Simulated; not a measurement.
# SnCl2: single-point calculation

The run: single-point calculation of SnCl2. Method and program: UKS r2SCAN-D4/def2-TZVP.

The geometry comes from this level: r2SCAN-D4/def2-TZVP.

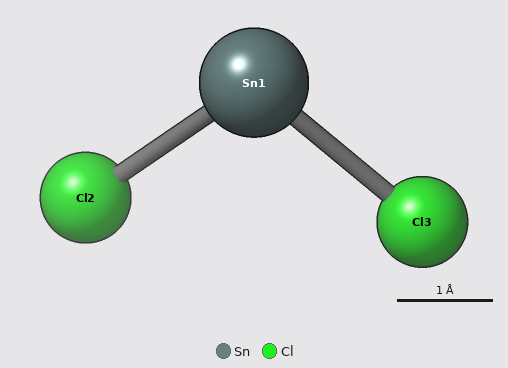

Fig. 1: The structure (ball-and-stick view, seen at a tilt; atoms are numbered from 1 in the order of the input). Sticks mark near contacts. Bond lengths as drawn: Cl–Sn 2.37 Å.

**Input**
```yaml
crystal:
  periodic: [false, false, false]
  atoms:
    - {symbol: Sn, position_ang: [0.185781, 0.639212, 0.789548]}
    - {symbol: Cl, position_ang: [0.873807, 0.732315, -1.473868]}
    - {symbol: Cl, position_ang: [-1.059587, -1.371527, 0.684319]}
basis:
  gaussian: {orbitals: def2-TZVP, initial_orbitals: start.molden}
magnetization: {spin_polarized: true, initial_magnetization: 0}
hamiltonian: {xc: r2scan, dispersion: d4}
scf: {omitted_lower_state_checks: [starts]}
output: {orbitals: {seedname: orbitals}}
```

Machine: 4 threads of Arm Neoverse V2, 23 GiB of memory available, shared host.

Run as:
```bash
dft run in.yaml --threads 4 --pin off --events-out ev --progress --plain --max-ram 3916MiB
```

**Output**
```
Functional definition: r2SCAN
  name "r2SCAN"
  cite "Furness, Kaplan, Ning, Perdew & Sun, J. Phys. Chem. Lett. 11, 8208 (2020) doi:10.1021/acs.jpclett.0c02405"
  cite "Furness, Kaplan, Ning, Perdew & Sun, J. Phys. Chem. Lett. 11, 9248 (2020) doi:10.1021/acs.jpclett.0c03077"
  parent r2scan
  parameter k0 = 0.174
  parameter k1 = 0.065
  parameter a1 = 4.9479
  exchange = r2scan_x(k0 = k0, k1 = k1, a1 = a1)
  correlation = r2scan_c
these checks for a lower state are left out or cut short: starts
900 factors; their error is unknown
mean field evaluation 1: about -30881.2717 eV, gradient 6.4e0 eV
mean field evaluation 2: about -30881.3030 eV, gradient 6.2e-2 eV
mean field evaluation 4: about -30881.2980 eV, gradient 1.9e-4 eV
mean field evaluation 8: about -30881.2980 eV, gradient 1.2e-5 eV
mean field -30881.29803829 eV, -1134.8667708117 hartree, gradient 1.2e-5 eV, S^2 0.000000; 0 other end points of the search recorded, 0 dependent functions left out
reference -30881.29805118 eV, -1134.8667712851 hartree; 28, 28 occupied and 96, 96 virtual orbitals, 900 factors
Total energy: -30881.31853129 eV, -1134.8675239155 hartree
Checks for a lower state left out: starts
```

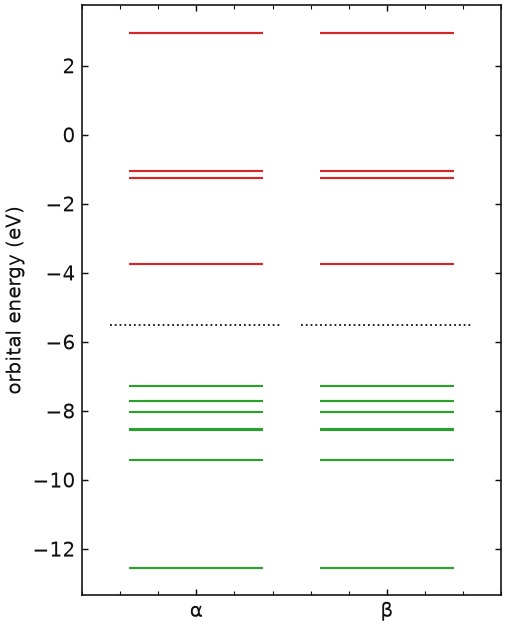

Fig. 2: Orbital energies near the frontier for α and β spins; the dotted line parts filled from empty levels, and levels within 0.02 eV of each other stand side by side. α: highest filled −7.27 eV, lowest empty −3.74 eV, 3.53 eV apart; β: highest filled −7.27 eV, lowest empty −3.74 eV, 3.53 eV apart.

**Summary**

| quantity | value |
| --- | --- |
| outcome | converged |
| total energy | −30881.3185 eV |
| mean-field energy | −30881.2981 eV |
| dispersion energy | −0.0205 eV |
| SCF solution under orbital rotations | stable |
| HOMO | −7.27 eV |
| LUMO | −3.74 eV |
| wall time | 3 s (CPU time 11 s) |
| peak memory | 0.23 GiB |
